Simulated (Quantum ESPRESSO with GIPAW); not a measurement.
# Reading a static ³¹P powder pattern: ZrP₂H₂O₆

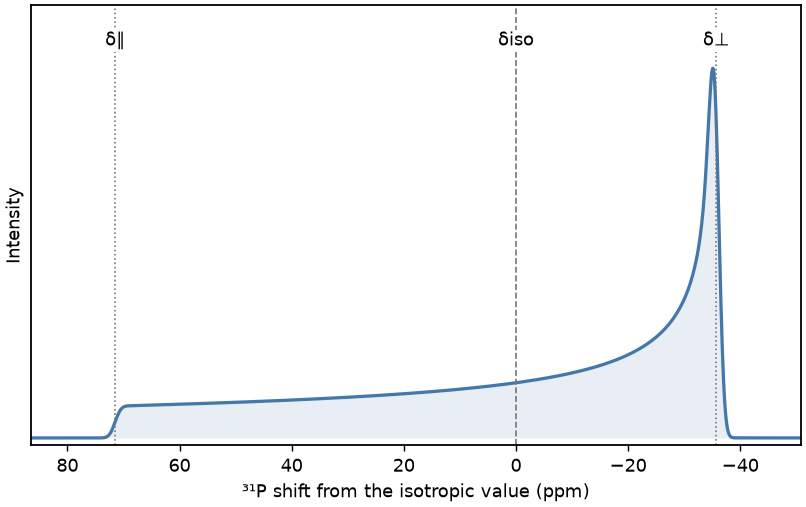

ZrP₂H₂O₆, trigonal, space group P3̄ (No. 147). GIPAW with PBEsol, as programmed for Quantum ESPRESSO, gave the shielding tensors, after the atoms had been relaxed in the given cell. The plot shows what the P site would give in a powder that doesn't spin, from the shielding tensor alone; couplings to other nuclei are left out, and 1.9 ppm of broadening is added. No reference line is used, so all values count from the isotropic shift.

Each P atom has three O and one H at 1.41 to 1.54 Å. Two of the three principal shifts coincide, so the pattern has one high edge at δ⊥ = −35.7 ppm, where the field lies across the unique axis, and runs out at δ∥ = 71.5 ppm, where it lies along it. Far more crystallites have the axis across the field than along it, which is why the edge at δ⊥ is the high one. The span is 107.2 ppm. Fast spinning at the magic angle would gather all this into one line at zero, the mean of the three. The structure is taken as given: this run doesn't tell whether it is the form that the compound takes at room conditions.

Values given without a source come from calculations.

Measured cost of this study's runs, whether or not they are used above (PBEsol, ZrP2H2O6, 11 atoms, k-mesh 4×4×3, cutoff 55 Ry), all on 4 MPI ranks of Arm Neoverse V1, shared host:

| program | run | wall time |
| --- | --- | --- |
| Quantum ESPRESSO's pw.x | SCF | 2 min |
| Quantum ESPRESSO's gipaw.x | NMR shieldings | 9.3 min |

Each time is that of one step. Some steps read the files of earlier runs, which need not all be listed here.

[This study's Quantum ESPRESSO runs used a patched development version (8.0dev).]
